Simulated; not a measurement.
Consider Zn$_{2}$Sb$_{2}$Pb.

Input file:

```
crystal:
  lattice:
    - [4.4653719083, 0.0, 0.0]
    - [-2.2326859541, 3.86712551, 0.0]
    - [0.0, 0.0, 7.4073223513]
  atoms:
    - { symbol: Pb, position: [0.0, 0.0, 0.0] }
    - { symbol: Zn, position: [0.3333333333, 0.6666666667, 0.6317049597] }
    - { symbol: Zn, position: [0.6666666667, 0.3333333333, 0.3682950403] }
    - { symbol: Sb, position: [0.3333333333, 0.6666666667, 0.2585129107] }
    - { symbol: Sb, position: [0.6666666667, 0.3333333333, 0.7414870893] }
basis:
  ecutwfc: 420
kpoints:
  mp_grid: { grid: [12, 12, 6] }
hamiltonian:
  xc: pbesol
scf:
  occupations: { method: gaussian, width: 0.1 }
output:
  forces: true
  stress: true
  eigenvalues: true
  write_density: true
  write_potential: true
  elf: true
  volumetric_format: npy
relax:
  adjacent_minimum: "off"
  f_tol: 0.01
  max_steps: 60
  cell: { stress_tol: 0.1 }
```

Run with:

```sh
dft run input.yaml --threads 1 --pin off --max-ram 2560MiB --backend cpu --events-out ev --progress --plain --runs-dir out
```

Below, planes, directions and counts refer to the conventional cell (a = 4.44 Å, b = 4.44 Å, c = 7.53 Å, α = 90.00°, β = 90.00°, γ = 120.00°).

The fields are those of the run's last geometry, not of the input's.

Space group P-3m1.

Level of theory: DFT PBEsol, scalar-relativistic, plane waves, PAW.

Question: What will maps of the valence pseudo-density and electron localisation function show?

Answer: Sb–Pb (3.21 Å): ρ is about 0.2 e/Å³ halfway; the ELF is about 0.35 at the midpoint (no shared electron pair shows on this line).

Question: Metal or insulator at this level of theory?

Answer: It is metallic or semimetallic at this level of theory: no gap opens.

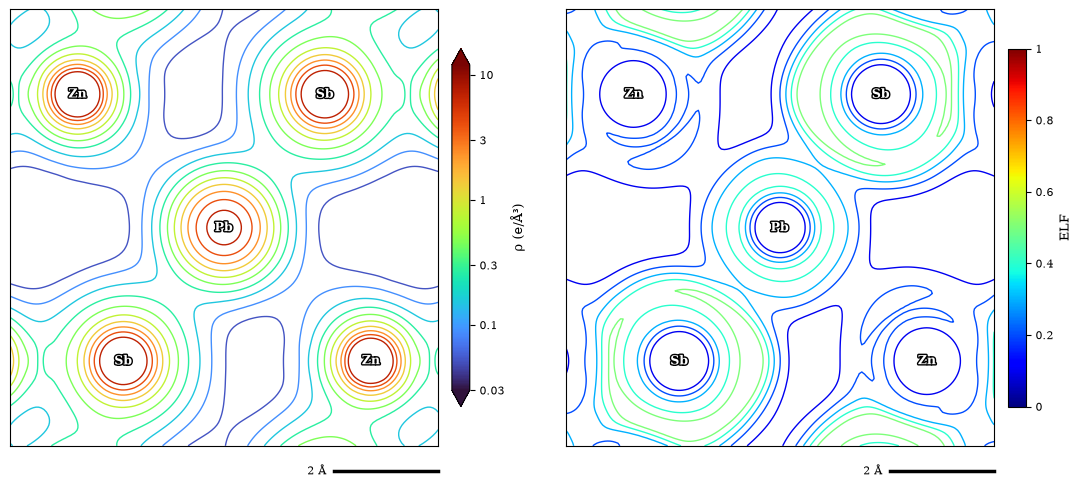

Computed valence pseudo-density and electron localisation function on the (110) plane of the conventional cell, in this order. 

In a PAW calculation such maps are meaningful between the atoms, not at the nuclei.

Timing: the PBEsol cell relaxation behind this (5 atoms in its input) took 2.3 min of wall time on one thread of Arm Neoverse V2, with a peak memory of 0.68 GiB. The host was shared, so the time is rough. The program was a development build.
